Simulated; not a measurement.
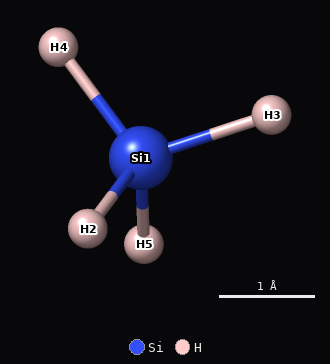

*The structure as given in the input (ball-and-stick view, seen at a tilt; atoms are numbered from 1 in the order of the input).*

# Geometry relaxation of SiH$_{4}$

SiH$_{4}$, computed with RKS PBE0-D4/def2-TZVP.

Figures and captions count atoms from 1; the log counts them from 0 in places.

## Output
```
Functional definition: PBE0
  name "PBE0"
  cite "Adamo & Barone, J. Chem. Phys. 110, 6158 (1999) doi:10.1063/1.478522"
  cite "Perdew, Burke & Ernzerhof, Phys. Rev. Lett. 77, 3865 (1996) doi:10.1103/PhysRevLett.77.3865"
  parent pbe
  parameter a = 0.25
  parameter kappa = 0.804
  parameter beta = 0.06672455060314922
  exchange = (1 - a)*pbe_x(kappa = kappa, mu = beta*pi^2/3) + a*exact_x
  correlation = pbe_c(beta = beta)
444 factors; their error is unknown
mean field evaluation 1: about -7938.7870 eV, gradient 8.5e0 eV
mean field evaluation 2: about -7939.0059 eV, gradient 3.9e0 eV
mean field evaluation 4: about -7939.0505 eV, gradient 8.0e-2 eV
mean field evaluation 8: about -7939.0847 eV, gradient 5.2e-4 eV
mean field -7939.08472053 eV, -291.7559821744 hartree, gradient 1.6e-5 eV, S^2 0.000000; 0 other end points of the search recorded, 0 dependent functions left out
the calculation of the forces begins
reference -7939.08474682 eV, -291.7559831408 hartree; 9, 9 occupied and 52, 52 virtual orbitals, 444 factors
relax step   1: F+E_penalty+E_count = -7939.11930204 eV  Δ(F+E_penalty+E_count) = +0.000e0 eV  max|allowed force component| = 1.276e-1 eV/Å  Δτ_max = 0.0000 Å  (18 SCF iters, accepted)
these checks for a lower state are left out or cut short: starts, cluster_reference, orbital_swaps, neighbouring_geometries, increment
444 factors; their error is unknown
mean field evaluation 16: about -7939.0854 eV, gradient 2.8e-5 eV
mean field -7939.08535884 eV, -291.7560056319 hartree, gradient 2.8e-5 eV, S^2 0.000000; 0 other end points of the search recorded, 0 dependent functions left out
the calculation of the forces begins
reference -7939.08538514 eV, -291.7560065984 hartree; 9, 9 occupied and 52, 52 virtual orbitals, 444 factors
relax step   2: F+E_penalty+E_count = -7939.11994034 eV  Δ(F+E_penalty+E_count) = -6.383e-4 eV  max|allowed force component| = 1.525e-2 eV/Å  Δτ_max = 0.0086 Å  (20 SCF iters, accepted)
these checks for a lower state are left out or cut short: starts, cluster_reference, orbital_swaps, neighbouring_geometries, increment
444 factors; their error is unknown
mean field -7939.08539067 eV, -291.7560068019 hartree, gradient 6.4e-5 eV, S^2 0.000000; 0 other end points of the search recorded, 0 dependent functions left out
the calculation of the forces begins
reference -7939.08541697 eV, -291.7560077683 hartree; 9, 9 occupied and 52, 52 virtual orbitals, 444 factors
relax step   3: F+E_penalty+E_count = -7939.11997128 eV  Δ(F+E_penalty+E_count) = -3.094e-5 eV  max|allowed force component| = 9.278e-3 eV/Å  Δτ_max = 0.0023 Å  (15 SCF iters, accepted)
these checks for a lower state are left out or cut short: starts, cluster_reference, orbital_swaps, neighbouring_geometries, increment
444 factors; their error is unknown
mean field -7939.08540051 eV, -291.7560071634 hartree, gradient 2.6e-5 eV, S^2 0.000000; 0 other end points of the search recorded, 0 dependent functions left out
the calculation of the forces begins
reference -7939.08542681 eV, -291.7560081299 hartree; 9, 9 occupied and 52, 52 virtual orbitals, 444 factors
relax step   4: F+E_penalty+E_count = -7939.11998191 eV  Δ(F+E_penalty+E_count) = -1.063e-5 eV  max|allowed force component| = 4.148e-4 eV/Å  Δτ_max = 0.0005 Å  (14 SCF iters, accepted)
444 factors; their error is unknown
mean field evaluation 32: about -7939.0854 eV, gradient 1.3e-2 eV
```

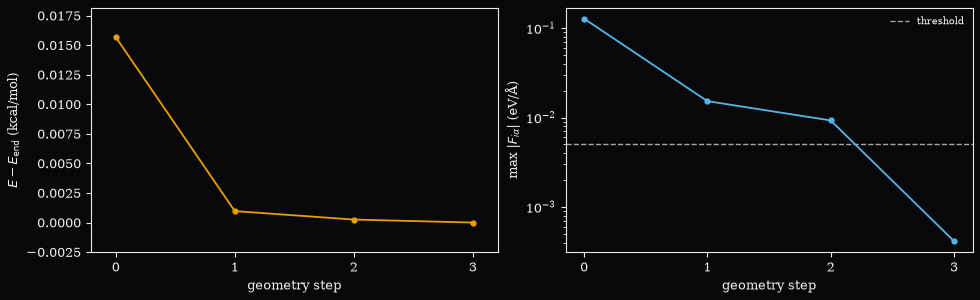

*Progress of the relaxation, step by step (the first geometry is step 0 here and step 1 in the log).*

Over 3 geometry steps the energy falls by 0.02 kcal/mol. The largest force component goes from 0.13 to 0.00042 eV/Å. The largest move after the best rigid fit is that of Si1, 0.008 Å. Largest moves by element: Si 0.008 Å, H 0.006 Å. (Atoms are counted from 1 in the order of the input.)

```
mean field -7939.08540051 eV, -291.7560071634 hartree, gradient 2.6e-5 eV, S^2 0.000000; 1 other end points of the search recorded, 0 dependent functions left out
the calculation of the forces begins
reference -7939.08542681 eV, -291.7560081299 hartree; 9, 9 occupied and 52, 52 virtual orbitals, 444 factors
Total energy: -7939.12000821 eV, -291.7572789729 hartree
Atom 0 at    -0.086849    -0.092348    -2.015045 Å, force    -0.000279    -0.000126     0.000070 eV/Å
Atom 1 at    -0.680969    -0.511219    -3.309646 Å, force    -0.000063    -0.000040    -0.000099 eV/Å
Atom 2 at     0.474117     1.275905    -2.147592 Å, force     0.000177     0.000415    -0.000066 eV/Å
Atom 3 at     0.995314    -1.036580    -1.638566 Å, force     0.000257    -0.000231     0.000064 eV/Å
Atom 4 at    -1.135868    -0.097497    -0.964348 Å, force    -0.000093    -0.000018     0.000032 eV/Å
Dipole moment:     0.000003     0.000000    -0.000006 e Å
```

## Trajectory as extended XYZ (Å, eV, eV/Å), 4 frames, from step=1 to step=4
```
5
Properties=species:S:1:pos:R:3:forces:R:3 step=1 energy=-7939.11930
Si   -0.0804   -0.0888   -2.0132   -0.1276  -0.0661  -0.0211
H    -0.6826   -0.5115   -3.3043    0.0272   0.0140   0.0010
H     0.4729    1.2800   -2.1498    0.0298   0.0213   0.0090
H     0.9939   -1.0412   -1.6392    0.0306   0.0136   0.0101
H    -1.1380   -0.1002   -0.9687    0.0400   0.0173   0.0011
5
Properties=species:S:1:pos:R:3:forces:R:3 step=2 energy=-7939.11994
Si   -0.0877   -0.0928   -2.0155   -0.0088  -0.0038   0.0039
H    -0.6806   -0.5112   -3.3115    0.0005   0.0016   0.0139
H     0.4742    1.2743   -2.1470    0.0021   0.0152  -0.0040
H     0.9955   -1.0352   -1.6385    0.0016  -0.0095   0.0003
H    -1.1357   -0.0968   -0.9627    0.0046  -0.0036  -0.0140
5
Properties=species:S:1:pos:R:3:forces:R:3 step=3 energy=-7939.11997
Si   -0.0869   -0.0924   -2.0150    0.0002   0.0001  -0.0001
H    -0.6808   -0.5111   -3.3092   -0.0039  -0.0028  -0.0085
H     0.4740    1.2754   -2.1475    0.0036   0.0093  -0.0009
H     0.9950   -1.0362   -1.6387    0.0071  -0.0065   0.0025
H    -1.1355   -0.0975   -0.9647   -0.0070  -0.0001   0.0070
5
Properties=species:S:1:pos:R:3:forces:R:3 step=4 energy=-7939.11998
Si   -0.0868   -0.0923   -2.0150   -0.0003  -0.0001   0.0001
H    -0.6810   -0.5112   -3.3096   -0.0001   0.0000  -0.0001
H     0.4741    1.2759   -2.1476    0.0002   0.0004  -0.0001
H     0.9953   -1.0366   -1.6386    0.0003  -0.0002   0.0001
H    -1.1359   -0.0975   -0.9643   -0.0001   0.0000   0.0000
```

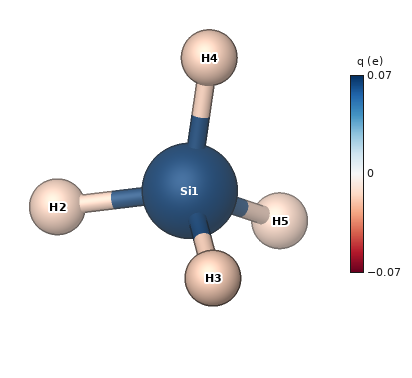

*Mulliken charges, as the colour of each atom (ball-and-stick view, seen at a tilt; atoms are numbered from 1 in the order of the input; Mulliken charges depend strongly on the basis).*

By element: Si +0.07 and H −0.02 e.

The run was set up as follows.

## The input
```yaml
crystal:
  periodic: [false, false, false]
  atoms:
    - {symbol: Si, position_ang: [-0.080393, -0.088812, -2.013216]}
    - {symbol: H, position_ang: [-0.682617, -0.511525, -3.304278]}
    - {symbol: H, position_ang: [0.472855, 1.279993, -2.149821]}
    - {symbol: H, position_ang: [0.993949, -1.041220, -1.639166]}
    - {symbol: H, position_ang: [-1.138049, -0.100175, -0.968715]}
basis:
  gaussian: {orbitals: def2-TZVP}
hamiltonian: {xc: pbe0, dispersion: d4}
relax: {f_tol: 0.005, max_steps: 200}
```

Launch command:
```bash
dft run in.yaml --threads 4 --pin off --events-out ev --progress --plain --max-ram 9574MiB
```

## Results in brief

```csv
quantity,value
outcome,converged
total energy,−7939.1200 eV
mean-field energy,−7939.0854 eV
dispersion energy,−0.0346 eV
SCF solution under orbital rotations,stable
largest force (length of the vector) at the end,under 0.001 eV/Å
dipole moment,0.00 D
hardware,"4 threads of Arm Neoverse V2, 23 GiB of memory available, shared host"
wall time,0.95 s (CPU time 3 s)
peak memory,0.48 GiB
```
